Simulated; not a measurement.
# hypothetical SrFeTe3: which magnetic order is lowest, part 2 of 2

Does hypothetical SrFeTe3 prefer parallel or opposed moments?

Plane-wave spin-polarised DFT; first run at PBE with U = 4.5 eV on Fe d; each input names its own settings.

So far, largest site moment (μB): step 3 (relaxing the structure) 3.06; step 4 (run 1 (ferro +)) 3.06.

In doubt: couplings from runs with rigid moments are approximate, which bears on exchange couplings and what follows from them.

## Step 5: Order 2, typed as antiferro q=(1/2,1/2,1/2) +−

Level of this step: PBE with U = 4.5 eV on Fe d; plane-wave spin-polarised DFT, collinear, default PAW files, self-consistent single point.

Wavevectors q are in fractions of the reciprocal vectors of the first cell as typed.

Opposed moments come next; the k mesh has the same density, so that energies compare.

The shells start from the occupation matrices of the lowest run so far, in the hope that the orders share one orbital state.

The cell is doubled to 10 atoms to hold this order.

input.yaml reads:

```yaml
crystal:
  lattice:
    - [10.85516794, 0.0, 0.0]
    - [5.42758397, 5.42758397, 0.0]
    - [5.42758397, 0.0, 5.42758397]
  atoms:
    - { symbol: Sr, position: [0.0, 0.0, 0.0] }
    - { symbol: Sr, position: [0.5, 0.0, 0.0] }
    - { symbol: Fe, position: [0.75, 0.5, 0.5], spin: 4.0 }
    - { symbol: Fe, position: [0.25, 0.5, 0.5], spin: -4.0 }
    - { symbol: Te, position: [0.5, 0.5, 0.5] }
    - { symbol: Te, position: [0.0, 0.5, 0.5] }
    - { symbol: Te, position: [0.0, 0.0, 0.5] }
    - { symbol: Te, position: [0.5, 0.0, 0.5] }
    - { symbol: Te, position: [0.0, 0.5, 0.0] }
    - { symbol: Te, position: [0.5, 0.5, 0.0] }
magnetization:
  spin_polarized: true
kpoints:
  mp_grid: { grid: [2, 4, 4] }
hamiltonian:
  xc: pbe
  hubbard:
    occupation_matrices:
      a1_more:
        matrix:
          - [0.9325, 0.0, 0.0, 0.0, 0.0]
          - [0.0, 0.9962, 0.0, 0.0, 0.0]
          - [0.0, 0.0, 0.9962, 0.0, 0.0]
          - [0.0, 0.0, 0.0, 0.9325, 0.0]
          - [0.0, 0.0, 0.0, 0.0, 0.9962]
      a1_less:
        matrix:
          - [0.7872, 0.0, 0.0, 0.0, 0.0]
          - [0.0, 0.0433, 0.0, 0.0, 0.0]
          - [0.0, 0.0, 0.0433, 0.0, 0.0]
          - [0.0, 0.0, 0.0, 0.7872, 0.0]
          - [0.0, 0.0, 0.0, 0.0, 0.0433]
    sites:
      - { site: 2, l: d, u_eff: 4.5, starting_ns: [{ spin: up, occupation_matrix: a1_more }, { spin: down, occupation_matrix: a1_less }] }
      - { site: 3, l: d, u_eff: 4.5, starting_ns: [{ spin: up, occupation_matrix: a1_less }, { spin: down, occupation_matrix: a1_more }] }
scf:
  occupations: { method: fermi_dirac, width: 0.1 }
  lower_state_search: "off"
checkpoint:
  write: ground.run
  compress: false
  write_wavefunctions: false
  write_every: 100000
```

Launch:

```bash
$ dft run input.yaml --threads 2 --pin off --max-ram 5120MiB --backend cpu --events-out ev --progress --plain --runs-dir out
```

Numbers of over 12 decimals in the logs are rounded to 6 here.

Log:

```text
[...]
Crystal: 10 atoms, lattice volume = 319.779 Å³
Basis set: ecut = 420 eV, 6231 PW (Γ)
Bands: 94, of which v1, the nominal top of the filled ones, is band 74 counted from 1 (73 counted from 0)
Symmetry: 48 space group operations
[...]
k-points: 6 of 32
[...]
Starting moments: Σ|m| = 8 μB on 2 of 10 sites
Starting magnetic order: antiferromagnet; a translation exchanges its spin sublattices: spin-degenerate at every k-point
[...]
the translation (0.5, 0, 0) carries every atom to within crystal.symmetry.tolerance of an atom of its element with the starting moment reversed, but both spin channels are solved: the dense FFT box has an odd point count along it
[...]
SCF iter  18: F=-57929.334538 eV  HF=-57929.334538 eV  |F-HF|=5.75e-10  |Δ(HF+E_count)|=  6.26e-10  Δρ=5.64e-7 (↑5.64e-7 ↓4.50e-7)  dr2=1.87e-9  dr2_m=3.80e-10  M=-0.000 μB ∫|m|=6.787 μB  ethr=1.28e-11  ⟨swp⟩=1.1  Hψ=2429  notcnv=0
WARN: hamiltonian.hubbard: on 2 of 4 specified blocks the occupation matrix of this SCF's result fails the test of the specified filling. At site 2 ↓ (sites count from 0 in the list of atoms of the cell that this SCF solves) the least filled combination of the orbitals specified full has occupation 0.744, and the fullest combination of the orbitals specified empty has occupation 0.048; the filling counts as kept wher [...]
SCF 1 converged in 18 iterations: F = -57929.334538 eV  dr2 = 1.87e-9
[...]
SCF converged after 18 iterations
an eigenvalue changed by more than its tolerance at an iteration that met the thresholds in force, so the SCF went on 1 time: the last check found none over its tolerance
Magnetization: -0.0000 μB (74.0000 up, 74.0000 down)
Absolute magnetization: 6.7924 μB (∫|ρ↑−ρ↓|, with the PAW one-centre terms)
[...]
Per-site moments (μB) at R_I (Å): [(1.4533780893348786e-8, 1.583126), (1.4533781765256366e-8, 1.583126), (3.176093, 1.119439), (-3.176094, 1.119439), (6.164401941468307e-8, 1.119439), (6.164401845038839e-8, 1.119439), (6.164401898843422e-8, 1.119439), (6.164401874604794e-8, 1.119439), (6.164401901713318e-8, 1.119439), (6.164401898487634e-8, 1.119439)]
Free energy (F): -57929.334538 eV
[...]
Internal energy: -57929.156548 eV  (E = F + TS)
E sigma→0 (E₀):  -57929.245543 eV
Entropy (-TS):   -0.177990 eV (-17.799 meV/atom)
Fermi energy:    8.464881 eV
[...]
--- Specified on-site occupations, and those of the state reported ---
  electrons in the specified blocks: 13.1158 specified, 13.0420 found
  site 3 (l=d) ↑: largest change of an orbital's occupation 0.0434; electrons 1.7043 specified, 1.6305 found; spectral distance 0.0619
  site 2 (l=d) ↓: largest change of an orbital's occupation 0.0434; electrons 1.7043 specified, 1.6305 found; spectral distance 0.0619
[...]
Occupation matrices written to <dir>
```

Elapsed: 29 s, on 2 threads of Arm Neoverse V1, shared host; peak memory 1 GiB.

Site moment by atom:

```csv
atom,site moment (μB)
Sr1,0.00
Sr2,0.00
Fe3,3.18
Fe4,-3.18
Te5,0.00
Te6,0.00
Te7,0.00
Te8,0.00
Te9,0.00
Te10,0.00
```

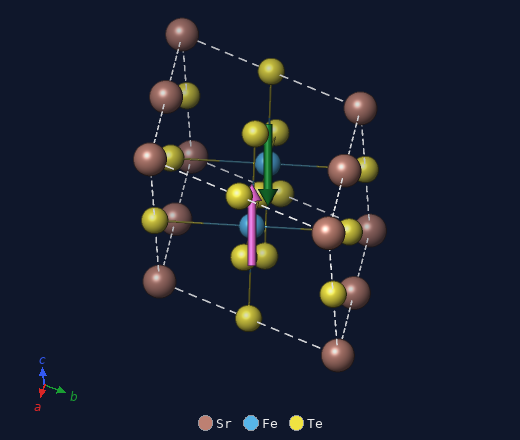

Site moment as arrows, the longest 3.18 μB. Up and down stand for the sign. Arrows give size and sign along the axis of quantisation, drawn up and down the page. The two directions have two colours. Some periodic images of atoms are drawn too.

The program warns that the typed orbital occupations were not kept in this run.

The run ends antiferromagnetic, with moments up to 3.18 μB, 8.95 meV an atom below the first run in free energy.

## Step 6: Order 3, typed as antiferro q=(0,0,1/2) +−

The density is converged from the given moments; the state reached depends on that start.

To compare like with like, the orbital state of the lowest run so far is carried over.

This order needs a doubled cell of 10 atoms.

This run holds the same structure in another cell (a 10.855 → 5.428 Å, b 7.676 → 5.428 Å, c 7.676 → 10.855 Å, α 60.0 → 90.0°, β 45.0 → 90.0°, γ 45.0 → 90.0°).

input.yaml reads:

```yaml
crystal:
  lattice:
    - [5.42758397, 0.0, 0.0]
    - [0.0, 5.42758397, 0.0]
    - [0.0, 0.0, 10.85516794]
  atoms:
    - { symbol: Sr, position: [0.0, 0.0, 0.0] }
    - { symbol: Sr, position: [0.0, 0.0, 0.5] }
    - { symbol: Fe, position: [0.5, 0.5, 0.25], spin: 4.0 }
    - { symbol: Fe, position: [0.5, 0.5, 0.75], spin: -4.0 }
    - { symbol: Te, position: [0.0, 0.5, 0.25] }
    - { symbol: Te, position: [0.0, 0.5, 0.75] }
    - { symbol: Te, position: [0.5, 0.0, 0.25] }
    - { symbol: Te, position: [0.5, 0.0, 0.75] }
    - { symbol: Te, position: [0.5, 0.5, 0.0] }
    - { symbol: Te, position: [0.5, 0.5, 0.5] }
magnetization:
  spin_polarized: true
kpoints:
  mp_grid: { grid: [4, 4, 2] }
hamiltonian:
  xc: pbe
  hubbard:
    occupation_matrices:
      a1_more:
        matrix:
          - [0.9502, 0.0, 0.0, 0.0, 0.0]
          - [0.0, 0.9967, 0.0, 0.0, 0.0]
          - [0.0, 0.0, 0.9967, 0.0, 0.0]
          - [0.0, 0.0, 0.0, 0.9502, 0.0]
          - [0.0, 0.0, 0.0, 0.0, 0.9967]
      a1_less:
        matrix:
          - [0.7438, 0.0, 0.0, 0.0, 0.0]
          - [0.0, 0.0477, 0.0, 0.0, 0.0]
          - [0.0, 0.0, 0.0477, 0.0, 0.0]
          - [0.0, 0.0, 0.0, 0.7438, 0.0]
          - [0.0, 0.0, 0.0, 0.0, 0.0477]
    sites:
      - { site: 2, l: d, u_eff: 4.5, starting_ns: [{ spin: up, occupation_matrix: a1_more }, { spin: down, occupation_matrix: a1_less }] }
      - { site: 3, l: d, u_eff: 4.5, starting_ns: [{ spin: up, occupation_matrix: a1_less }, { spin: down, occupation_matrix: a1_more }] }
scf:
  occupations: { method: fermi_dirac, width: 0.1 }
  lower_state_search: "off"
checkpoint:
  write: ground.run
  compress: false
  write_wavefunctions: false
  write_every: 100000
```

Log:

```text
[...]
Crystal: 10 atoms, lattice volume = 319.779 Å³
Basis set: ecut = 420 eV, 6297 PW (Γ)
Bands: 94, of which v1, the nominal top of the filled ones, is band 74 counted from 1 (73 counted from 0)
Symmetry: 16 space group operations
[...]
k-points: 12 of 32
[...]
Starting moments: Σ|m| = 8 μB on 2 of 10 sites
[...]
Free energy (F): -57929.287773 eV
[...]
Internal energy: -57929.100945 eV  (E = F + TS)
E sigma→0 (E₀):  -57929.194359 eV
Entropy (-TS):   -0.186828 eV (-18.683 meV/atom)
Fermi energy:    8.423450 eV
[...]
--- Specified on-site occupations, and those of the state reported ---
  electrons in the specified blocks: 13.0424 specified, 13.0913 found
[...]
Occupation matrices written to <dir>
[key lines of the parts left out:]
SCF converged after 18 iterations
Magnetization: -0.0000 μB (74.0000 up, 74.0000 down)
```

The job ended after 44 s (2 threads; peak memory 1.1 GiB).

Site moment by atom:

```csv
atom,site moment (μB)
Sr1,0.00
Sr2,0.00
Fe3,3.11
Fe4,-3.11
Te5,0.01
Te6,-0.01
Te7,0.01
Te8,-0.01
Te9,0.00
Te10,0.00
```

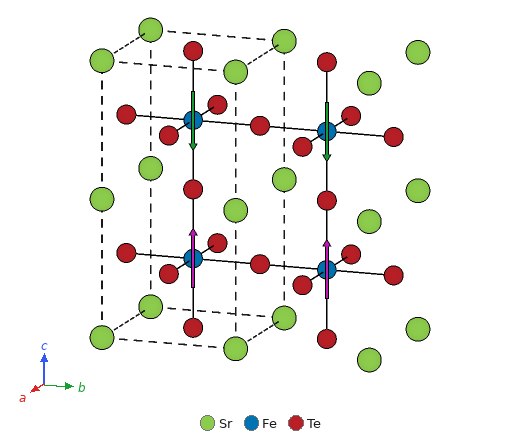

Site moment as arrows, the longest 3.11 μB. Up and down stand for the sign. Arrows give size and sign along the axis of quantisation, drawn up and down the page. The two directions have two colours. 1×2×1 cells are drawn. Some periodic images of atoms are drawn too.

The run ends antiferromagnetic, with moments up to 3.11 μB, 4.27 meV an atom below the first run in free energy.

## Step 7: Start 4: antiferro q=(0,1/2,1/2) +−

The density is converged from the given moments; the state reached depends on that start.

To compare like with like, the orbital state of the lowest run so far is carried over.

This order needs a doubled cell of 10 atoms.

This run holds the same structure in another cell (b 5.428 → 10.855 Å, c 10.855 → 7.676 Å, α 90.0 → 45.0°).

input.yaml, the sections that differ from step 6:

```yaml
crystal:
  lattice:
    - [5.42758397, 0.0, 0.0]
    - [0.0, 10.85516794, 0.0]
    - [0.0, 5.42758397, 5.42758397]
  atoms:
    - { symbol: Sr, position: [0.0, 0.0, 0.0] }
    - { symbol: Sr, position: [0.0, 0.5, 0.0] }
    - { symbol: Fe, position: [0.5, 0.0, 0.5], spin: 4.0 }
    - { symbol: Fe, position: [0.5, 0.5, 0.5], spin: -4.0 }
    - { symbol: Te, position: [0.0, 0.0, 0.5] }
    - { symbol: Te, position: [0.0, 0.5, 0.5] }
    - { symbol: Te, position: [0.5, 0.75, 0.5] }
    - { symbol: Te, position: [0.5, 0.25, 0.5] }
    - { symbol: Te, position: [0.5, 0.25, 0.0] }
    - { symbol: Te, position: [0.5, 0.75, 0.0] }
kpoints:
  mp_grid: { grid: [4, 2, 4] }
# magnetization, hamiltonian, scf, checkpoint: as in step 6
```

Log:

```text
[...]
Crystal: 10 atoms, lattice volume = 319.779 Å³
Basis set: ecut = 420 eV, 6255 PW (Γ)
Bands: 94, of which v1, the nominal top of the filled ones, is band 74 counted from 1 (73 counted from 0)
Symmetry: 16 space group operations
[...]
k-points: 12 of 32
[...]
Starting moments: Σ|m| = 8 μB on 2 of 10 sites
[...]
Free energy (F): -57929.318996 eV
[...]
Internal energy: -57929.134490 eV  (E = F + TS)
E sigma→0 (E₀):  -57929.226743 eV
Entropy (-TS):   -0.184506 eV (-18.451 meV/atom)
Fermi energy:    8.438685 eV
[...]
--- Specified on-site occupations, and those of the state reported ---
  electrons in the specified blocks: 13.0424 specified, 13.0642 found
[...]
Occupation matrices written to <dir>
[key lines of the parts left out:]
SCF converged after 20 iterations
Magnetization: 0.0000 μB (74.0000 up, 74.0000 down)
```

Wall time 66 s (2 threads); peak memory 1.2 GiB; 2.2 min of CPU time.

The run ends antiferromagnetic, with moments up to 3.15 μB, 7.40 meV an atom below the first run in free energy.

## Step 8: Order 5, typed as ferro +

The same order again, its shells started from the orbital state of the lowest run.

input.yaml reads:

```yaml
crystal:
  lattice:
    - [5.42758397, 0.0, 0.0]
    - [0.0, 5.42758397, 0.0]
    - [0.0, 0.0, 5.42758397]
  atoms:
    - { symbol: Sr, position: [0.0, 0.0, 0.0] }
    - { symbol: Fe, position: [0.5, 0.5, 0.5], spin: 4.0 }
    - { symbol: Te, position: [0.0, 0.5, 0.5] }
    - { symbol: Te, position: [0.5, 0.0, 0.5] }
    - { symbol: Te, position: [0.5, 0.5, 0.0] }
magnetization:
  spin_polarized: true
kpoints:
  mp_grid: { grid: [4, 4, 4] }
hamiltonian:
  xc: pbe
  hubbard:
    occupation_matrices:
      a1_more:
        matrix:
          - [0.9502, 0.0, 0.0, 0.0, 0.0]
          - [0.0, 0.9967, 0.0, 0.0, 0.0]
          - [0.0, 0.0, 0.9967, 0.0, 0.0]
          - [0.0, 0.0, 0.0, 0.9502, 0.0]
          - [0.0, 0.0, 0.0, 0.0, 0.9967]
      a1_less:
        matrix:
          - [0.7438, 0.0, 0.0, 0.0, 0.0]
          - [0.0, 0.0477, 0.0, 0.0, 0.0]
          - [0.0, 0.0, 0.0477, 0.0, 0.0]
          - [0.0, 0.0, 0.0, 0.7438, 0.0]
          - [0.0, 0.0, 0.0, 0.0, 0.0477]
    sites:
      - { site: 1, l: d, u_eff: 4.5, starting_ns: [{ spin: up, occupation_matrix: a1_more }, { spin: down, occupation_matrix: a1_less }] }
scf:
  occupations: { method: fermi_dirac, width: 0.1 }
  lower_state_search: "off"
checkpoint:
  write: ground.run
  compress: false
  write_wavefunctions: false
  write_every: 100000
```

Log:

```text
[...]
Crystal: 5 atoms, lattice volume = 159.889 Å³
Basis set: ecut = 420 eV, 3119 PW (Γ)
Bands: 47, of which v1, the nominal top of the filled ones, is band 37 counted from 1 (36 counted from 0)
Symmetry: 48 space group operations
[...]
k-points: 10 of 64
[...]
Starting moments: Σ|m| = 4 μB on 1 of 5 sites
[...]
Free energy (F): -28964.622521 eV
[...]
Internal energy: -28964.533828 eV  (E = F + TS)
E sigma→0 (E₀):  -28964.578174 eV
Entropy (-TS):   -0.088693 eV (-17.739 meV/atom)
Fermi energy:    8.429165 eV
[...]
--- Specified on-site occupations, and those of the state reported ---
  electrons in the specified blocks: 6.5212 specified, 6.5578 found
[...]
Occupation matrices written to <dir>
[key lines of the parts left out:]
SCF converged after 18 iterations
Magnetization: 3.1052 μB (38.5526 up, 35.4474 down)
```

Elapsed: 12 s, on 2 threads; peak memory 0.54 GiB.

The run ends ferromagnetic, with moments up to 3.06 μB.

It ends on the same state as the earlier run of this order.

## Step 9: Energies of the orders

Lowest of the starts tried; no proof of the ground state. Ranking, by row:

```csv
typed order,final state,order kept,energy over the lowest (meV an atom),energy (meV a magnetic atom),largest moment (μB),net moment (μB a cell),atoms
"antiferro q=(1/2,1/2,1/2) +-",antiferromagnetic,yes,0,0,3.176,0,10
"antiferro q=(0,1/2,1/2) +-",antiferromagnetic,yes,1.554,7.771,3.152,0,10
"antiferro q=(0,0,1/2) +-",antiferromagnetic,yes,4.676,23.38,3.114,0,10
ferro +,ferromagnetic,yes,8.95,44.75,3.063,3.105,5
```

## Step 10: Do the couplings give these energies?

Couplings from a run on the lowest state (rigid moments), for some of the shells:

```csv
pair,distance (Å),mean J (meV),range within the shell (meV)
Fe–Fe,5.43,-3.20,0
Fe–Fe,7.68,-0.342,0
```

With E = −Σ J e·e over ordered pairs, summed pair by pair out to 9.40 Å, the orders cost (meV a magnetic atom):

```csv
typed order,self-consistent,from the couplings
"antiferro q=(1/2,1/2,1/2) +-",0.0,0.0
"antiferro q=(0,1/2,1/2) +-",7.8,5.6
"antiferro q=(0,0,1/2) +-",23.4,20.2
ferro +,44.7,36.7
```

## Step 11: What came out

```
lowest state found                : antiferromagnetic (typed antiferro q=(1/2,1/2,1/2) +−)
largest site moment in that state : 3.18 μB
net moment a cell in that state   : 0 μB
next state                        : antiferromagnetic, 7.77 meV a magnetic atom higher
```

Of the runs that finished, the antiferromagnetic state from the start «antiferro q=(1/2,1/2,1/2) +−» lies lowest, with moments up to 3.18 μB, 7.8 meV a magnetic atom below the next, another antiferromagnetic state. The moments on Fe change by no more than 4 % between the orders, so they keep their size. Some runs did not keep the orbital occupations they were started from; how far that moves their energies was not tested. The couplings rank the orders as the self-consistent runs do; the largest miss is 8.02 meV, on an order at 44.7 meV. These are free energies at a smearing of 0.1 eV. Over both relaxations the volume changed by +99.5 %. The shortest Fe–Fe distance went from 4.31 to 5.43 Å.

What this leaves open: Only free energies at a smearing of 0.1 eV are compared; with states at the Fermi level the differences shift at zero width. Only the starts of this study were tried; further patterns, canted and longer-period orders are not in the ranking. The program's own search for lower states was off in the run that this rests on. This state has no gap, for one spin at least. Whether the real crystal is a metal was not checked: correlation or a distortion that this level or cell lacks can open a gap in such compounds, and a U can create order in a metal. The compound is invented; its stability against other structures was not tested.

[Logs and program files are shortened in this print: banners, set-up blocks, solver, clock and traceback lines can be left out without a mark of their own.]

[Logs are printed without paths, hosts, clocks, repeated set-up lines and the standing remarks that a program may print on its own settings, such as how far it seeks lower states.]

[Hosts, paths, dates, database ids (printed as entryN), source tags and the programs' standing remarks are cut or masked in the printed files.]

[Where a cell is said to come from a database of computed structures, the database is the Materials Project.]
